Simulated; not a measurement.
**Quasiparticle gap of SnS (Pnma)**

Aim: the quasiparticle gap of SnS (Pnma), starting from PBE.

Calculated with an electronic-structure code; PBE, then G0W0 on it, plane waves, PAW.

**Experimental background.**

- Gap 1.23 eV: lowest direct transition E1, y-polarised, valley on Gamma-Y; photoreflectance, Aspnes fit; 20 K; bulk crystal (exfoliated Bridgman single crystal) (“Linear dichroism of the optical properties of SnS and SnSe van der Waals crystals”, 2024, arxiv:2409.17412).

- Gap 1.16 eV: fundamental indirect gap E0 (VBM on Gamma-X to CBM on Gamma-Y); x-polarised optical absorption, Tauc plot; 20 K; bulk crystal (exfoliated Bridgman single crystal, intrinsic p-type) (“Linear dichroism of the optical properties of SnS and SnSe van der Waals crystals”, 2024, arxiv:2409.17412).

- Gap 1.09 eV: fundamental indirect gap at room temperature; optical absorption; 300 K; bulk crystal (exfoliated Bridgman single crystal) (“Linear dichroism of the optical properties of SnS and SnSe van der Waals crystals”, 2024, arxiv:2409.17412).

- Gap 1.07 eV: experimental band gap of bulk SnS, quoted; ceramic (bulk SnS from earlier work) (quoted in “Enhanced Thermoelectric Performance of Tin(II) Sulfide Thin Films Prepared by Aerosol Assisted Chemical Vapor Deposition”, 2023, pmc:10131136).

- Gap 1.48 eV: direct optical gap for light polarized along armchair (y), Gamma-Y valley, Tauc plot; polarized reflection/transmission, direct Tauc plot; 300 K; bulk crystal (“Accessing valley degree of freedom in bulk Tin(II) sulfide at room temperature”, 2018, pmc:5899090).

This is a selection; 5 further reports are not listed.

## (1) The structure

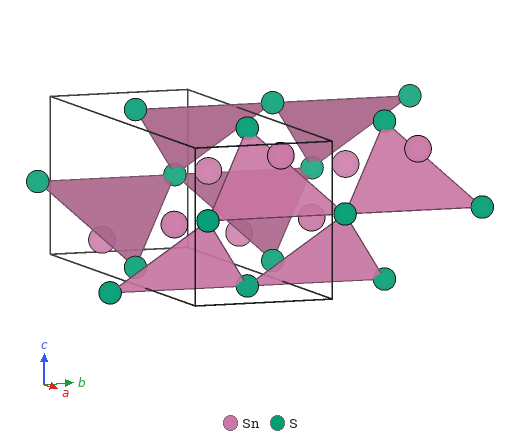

Start, viewed slightly off an axis; tin pink, sulfur teal. 1×2×1 cells are drawn. Some periodic images of atoms are drawn too.

The cell and positions come from the Crystallography Open Database and are kept as given unless a step says otherwise. The default PAW set here is soft_2. Its files were made with PBE.

## (2) The PBE band structure

Levels along a band path and on the mesh show where this functional puts the band edges.

This step: DFT, PBE, plane waves, PAW.

Contents of input.yaml:

```yaml
crystal:
  lattice:
    - [11.2, 0.0, 0.0]
    - [0.0, 3.987, 0.0]
    - [0.0, 0.0, 4.334]
  atoms:
    - { symbol: Sn, position: [0.1194, 0.25, 0.1198] }
    - { symbol: Sn, position: [0.3806, 0.75, 0.6198] }
    - { symbol: Sn, position: [0.6194, 0.25, 0.3802] }
    - { symbol: Sn, position: [0.8806, 0.75, 0.8802] }
    - { symbol: S, position: [0.8508, 0.25, 0.4793] }
    - { symbol: S, position: [0.6492, 0.75, 0.9793] }
    - { symbol: S, position: [0.3508, 0.25, 0.0207] }
    - { symbol: S, position: [0.1492, 0.75, 0.5207] }
kpoints:
  mp_grid: { grid: [2, 6, 6] }
  band_path:
    path:
      - [[0.0, 0.0, 0.0], [0.5, 0.0, 0.0], [0.5, 0.5, 0.0], [0.0, 0.5, 0.0], [0.0, 0.0, 0.0], [0.0, 0.0, 0.5], [0.5, 0.0, 0.5], [0.5, 0.5, 0.5], [0.0, 0.5, 0.5], [0.0, 0.0, 0.5]]
      - [[0.5, 0.0, 0.0], [0.5, 0.0, 0.5]]
      - [[0.0, 0.5, 0.0], [0.0, 0.5, 0.5]]
      - [[0.5, 0.5, 0.0], [0.5, 0.5, 0.5]]
    npoints: 10
hamiltonian:
  xc: pbe
scf:
  occupations: { method: fermi_dirac, width: 0.02 }
  n_extra_bands: 6
output:
  eigenvalues: true
  write_density: true
  write_potential: true
  elf: true
  volumetric_format: npy
```

On the command line:

```bash
> dft run input.yaml --threads 2 --pin off --max-ram 92160MiB --backend cuda --events-out ev --progress --plain --runs-dir out --devices 1 --max-vram 13GiB  # rebuilt from the run's record
```

Numbers of over 12 decimals in the logs are rounded to 6 here.

The log of the run:

```text
scf.n_extra_bands = 6 over 40 filled bands (N_el = 80.0): the run solves 46 bands
GPUs: using 1 of 1 available (devices: 1).
Engine: dft, x86_64-unknown-linux-gnu
Pseudopotentials: kind: paw
Pseudopotential: Sn, paw, valence charge 14, recommended cutoff 420 eV (normal), Sn.paw
Pseudopotential: S, paw, valence charge 6, recommended cutoff 420 eV (normal), S.paw
Functional definition: PBE
  parameter kappa = 0.804
  parameter beta = 0.066725
  exchange = pbe_x(kappa = kappa, mu = beta*pi^2/3)
  correlation = pbe_c(beta = beta)
device memory: the entry about to start is reckoned to put 3.2 GiB on a device that reports 73.7 GiB free (of which the cap on the GPU budget leaves the run 13.0 GiB)
GPU FFT provider: cuFFT
GPU libraries: cuBLAS 13.8.2, cuFFT 12.4.0, cuSOLVER 12.3.4
Crystal: 8 atoms, lattice volume = 193.532 Å³
Basis set: ecut = 420 eV, 3783 PW (Γ)
Bands: 46, of which v1, the nominal top of the filled ones, is band 40 counted from 1 (39 counted from 0)
Symmetry: 8 space group operations
Space group: Pnma (ITA 62), of the structure as read, at distance tolerance 5.8e-5 Å
k-points: 32 of 72
Non-local potential: Sn, projectors of the file, l = 0: 2, l = 1: 2, l = 2: 2, l = 3: 2
Non-local potential: S, projectors of the file, l = 0: 2, l = 1: 2, l = 2: 2
PAW form: soft (Blöchl's): semilocal exchange-correlation on the pseudo side does not see the compensation charge
PAW one-centre angular grid: Sn, 590 points (default); XC on 64 Gauss nodes
PAW one-centre angular grid: S, 110 points (default); XC on 64 Gauss nodes
Initial density: superposition of atomic densities (neutral atoms: chi_scale 0, normalization atom), corrected by the library's trained network
Initial wavefunctions: pseudopotential atomic-orbital guess
GPU buffer pool allocated for 60750 grid points (all kernels)
GPU transforms: local potential and band sums: pruned to the plane-wave sphere, on 75×27×30
Functional: x = pbe(κ = 0.804, μ = 0.219515), c = pbe(β = 0.066725)
SCF iter   1: F=—  HF=-27708.662742 eV  |F-HF|=—  |Δ(HF+E_count)|=         —  Δρ=1.59e-3  dr2=7.12e-3  ethr=1.77e-3  ⟨swp⟩=8.0  Hψ=6262  notcnv=0
preconditioner: auto → Resta (q_TF=auto, 2.355 Å⁻¹)  ε∞=3.2  [insulator: Δε(μ)=0.835 eV  Ē_g=15.927 eV  σ=0.020 eV  W_gap=1.00  n_scr=48 (ndim 8)  ℏωp=23.9 eV  f_vac=0.000  D(μ)=0.00/eV (n_scr^D=0)  ε∞_Penn≈3.2]
SCF iter   2: F=—  HF=-27708.659161 eV  |F-HF|=—  |Δ(HF+E_count)|=   3.58e-3  Δρ=7.11e-4  dr2=7.38e-4  ethr=8.90e-6  ⟨swp⟩=2.8  Hψ=3235  notcnv=0  defer=32
SCF iter   3: F=—  HF=-27708.659640 eV  |F-HF|=—  |Δ(HF+E_count)|=   4.79e-4  Δρ=3.39e-4  dr2=1.51e-4  ethr=9.23e-7  ⟨swp⟩=2.0  Hψ=2648  notcnv=0  defer=32
SCF iter   4: F=—  HF=-27708.659957 eV  |F-HF|=—  |Δ(HF+E_count)|=   3.17e-4  Δρ=7.98e-5  dr2=9.84e-6  ethr=1.89e-7  ⟨swp⟩=2.0  Hψ=1952  notcnv=0  defer=32
SCF iter   5: F=—  HF=-27708.659928 eV  |F-HF|=—  |Δ(HF+E_count)|=   2.90e-5  Δρ=1.25e-5  dr2=2.66e-7  ethr=1.23e-8  ⟨swp⟩=3.0  Hψ=2720  notcnv=0  defer=32
SCF iter   6: F=-27708.659928 eV  HF=-27708.659928 eV  |F-HF|=1.93e-8  |Δ(HF+E_count)|=   2.07e-7  Δρ=4.07e-6  dr2=2.60e-8  ethr=1.25e-10  ⟨swp⟩=7.9  Hψ=4607  notcnv=0
SCF 1 converged in 6 iterations: F = -27708.659928 eV  dr2 = 2.60e-8
  greatest PAW one-centre occupation: 0.992 electrons in one spin orbital (limit 2), on the Sn atom at site 1 (counted from 0), in its partial waves of l = 2
device memory: the entry about to start is reckoned to put 2.2 GiB on a device that reports 74.6 GiB free (of which the cap on the GPU budget leaves the run 13.0 GiB)
NSCF: frozen V_eff on 124 k-points
SCF converged after 6 iterations
Free energy (F): -27708.659928 eV
Harris-Foulkes:  -27708.659928 eV  (|F-HF|=1.93e-8)
Internal energy: -27708.659928 eV  (E = F + TS)
E sigma→0 (E₀):  -27708.659928 eV
Fermi energy:    8.656579 eV
--- Per-component energies (eV) ---
  E_band       = -404.401759
  E_kinetic    = 1169.336215
  E_local      = -4299.851483  (includes V_loc(G=0)·N_el)
  E_nonlocal   = -16.180061
  E_hartree    = 2451.399988
  E_xc         = -1921.448271
  E_vxc        = -736.194805  (∫ρ·V_xc dr)
  E_paw        = -18936.445670  (= ΣΔE_a)
  E_vpaw       = -1424.312041  (= ΣTr[D̂ρ^β])
  E_aug_tail   = 0.000005  (compensation charges beyond the density's cutoff)
  E_ewald      = -6155.470652
  E_smearing   = -0.000000  (= −TS)
  E_closure    = -0.000000  (closes the sum)
  Σ components = -27708.659928   (vs F -27708.659928, Δ=0.00e0)
--- Band table (eV; the first three rows and the last of 32) ---
  k-point 0: bands = [... 36 lower, 6.3707, 7.0901, 7.4852, 7.7476, 9.2228, 11.2099, 11.2556, 11.3259, ... 2 higher]
  k-point 1: bands = [... 36 lower, 6.5281, 7.1666, 7.6078, 7.7486, 9.3977, 10.3822, 11.3090, 11.3590, ... 2 higher]
  k-point 2: bands = [... 36 lower, 6.8623, 7.7240, 7.7466, 8.1754, 9.4699, 10.0906, 10.1473, 10.5241, ... 2 higher]
  k-point 31: bands = [... 36 lower, 6.6244, 6.6244, 6.6244, 6.6244, 10.9280, 10.9280, 10.9280, 10.9280, ... 2 higher]
```

It took 11 s on 1 × NVIDIA H100 80GB HBM3 (shared by 6 runs) with 2 threads of AMD EPYC 7R13 (Zen 3), shared host; peak memory 1 GiB.

In the SCF lines HF is the Harris–Foulkes energy and dr2 the Hartree energy of the density residual, in eV; the loop may stop once dr2 is under the threshold and the program's other checks hold. Hψ counts applications of the Hamiltonian.

Numbers from this step:

```yaml
filled_bands: 40
gap: 0.7719 eV
valence_top_at: k = (0.000, 0.000, 0.450)
conduction_bottom_at: k = (0.000, 0.333, 0.000)
least_direct_gap: 0.9329 eV
```

Over mesh and path the gap is 0.772 eV, from k = (0.000, 0.000, 0.450) to k = (0.000, 0.333, 0.000). The least direct gap found is 0.933 eV, at k = (0.000, 0.300, 0.000). On the 2×6×6 mesh alone the same run gives 0.841 eV, so that mesh misses an edge of PBE: 0.841 − 0.772 = +0.069 eV.

Electronic bands along the path, in eV, zero at the top of the highest nominally filled band:

```
    point  band 37  band 38  band 39  band 40  band 41  band 42  band 43  band 44
        Γ    -1.93    -1.21    -0.82    -0.56     0.92     2.91     2.95     3.02
        X    -2.15    -2.15    -0.65    -0.65     2.63     2.63     2.69     2.69
        S    -1.11    -1.11    -1.11    -1.11     1.63     1.63     1.63     1.63
        Y    -1.04    -1.04    -0.95    -0.95     1.25     1.25     1.65     1.65
        Γ    -1.93    -1.21    -0.82    -0.56     0.92     2.91     2.95     3.02
        Z    -0.99    -0.99    -0.11    -0.11     1.49     1.49     1.97     1.97
        U    -0.79    -0.79    -0.07    -0.07     1.44     1.44     1.92     1.92
        R    -1.68    -1.68    -1.68    -1.68     2.62     2.62     2.62     2.62
        T    -2.43    -2.43    -1.49    -1.49     2.79     2.79     2.97     2.97
        Z    -0.99    -0.99    -0.11    -0.11     1.49     1.49     1.97     1.97
jump to X    -2.15    -2.15    -0.65    -0.65     2.63     2.63     2.69     2.69
        U    -0.79    -0.79    -0.07    -0.07     1.44     1.44     1.92     1.92
jump to Y    -1.04    -1.04    -0.95    -0.95     1.25     1.25     1.65     1.65
        T    -2.43    -2.43    -1.49    -1.49     2.79     2.79     2.97     2.97
jump to S    -1.11    -1.11    -1.11    -1.11     1.63     1.63     1.63     1.63
        R    -1.68    -1.68    -1.68    -1.68     2.62     2.62     2.62     2.62
```

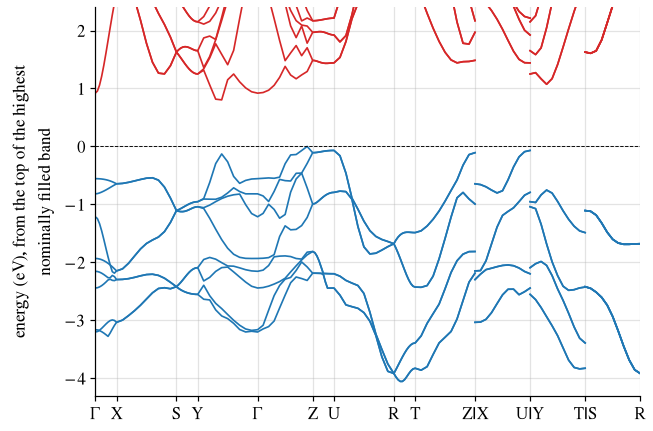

Electronic bands along the path; lines of filled and empty bands in two colours.

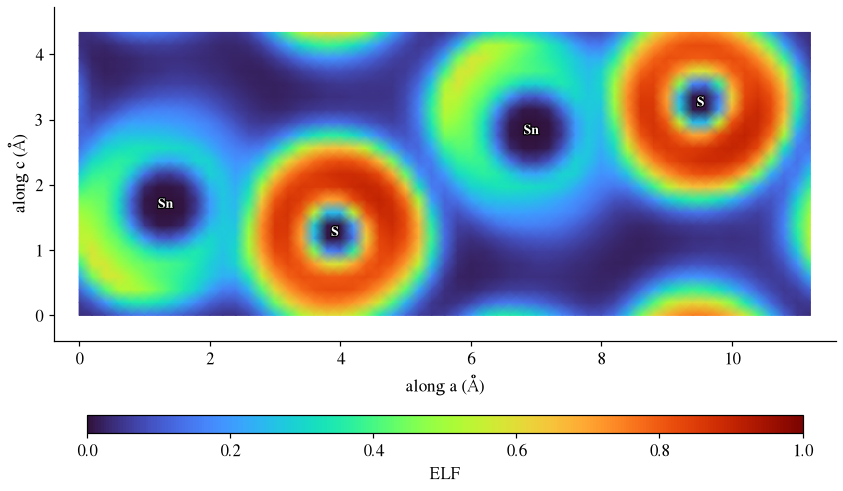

ELF in the ac plane at fractional y = 0.250, with atoms of Sn and S within 0.2 Å of it. It is the smooth field of the valence electrons, not physical close to the nuclei. The map starts off the cell's origin, so that atoms lie inside it.

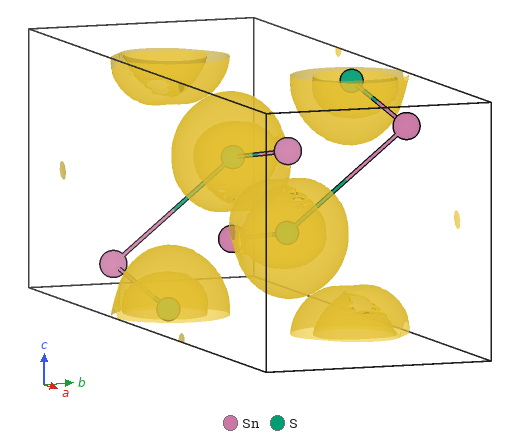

Surface of ELF = 0.82.

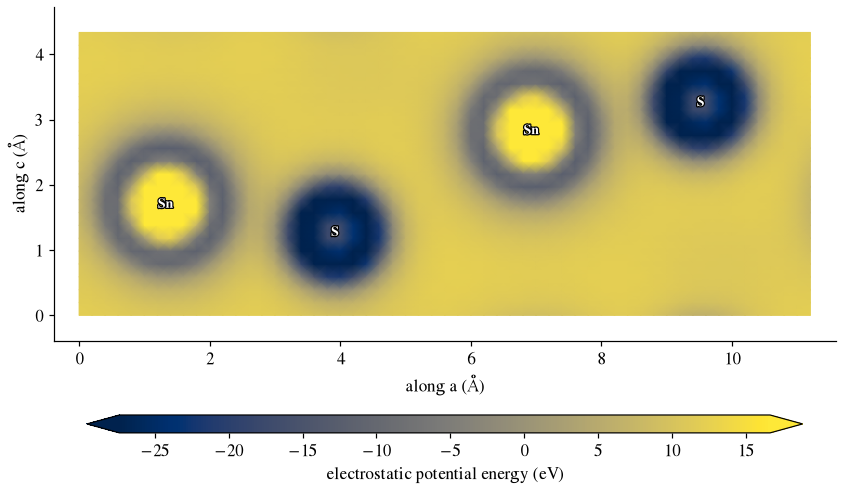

Electrostatic potential energy in the ac plane at fractional y = 0.250, with atoms of Sn and S within 0.2 Å of it. With pseudopotentials it is smooth inside the atoms' cores, unlike the true potential. The map starts off the cell's origin, so that atoms lie inside it.

[end of part 1 of 3]

[Paths, hosts, dates, memory and timing lines, banners, echoed tables and standing remarks are left out of the program output.]

[Logs are printed without paths, hosts, clocks, repeated set-up lines and the standing remarks that a program may print on its own settings, such as how far it seeks lower states.]

[Runs of the session that timed out or met a known fault of the program may be left out.]

[Cells called generated may have been cut or substituted from an entry of the Crystallography Open Database or the Materials Project.]

[Hosts, paths, dates, database ids (printed as entryN), source tags and the programs' standing remarks are cut or masked in the printed files.]

[Where an RPA ε∞ is given, it is that of the G0W0 mesh and is not shown converged in it. Names of k-points follow the symmetry that the program found, which can be lower than the space group named. Band edges on a path are those of the sampled points; other points can move an edge, and change direct to indirect where valleys lie close.]

[Hybrid gaps are those of their k-mesh and are not shown converged in it.]
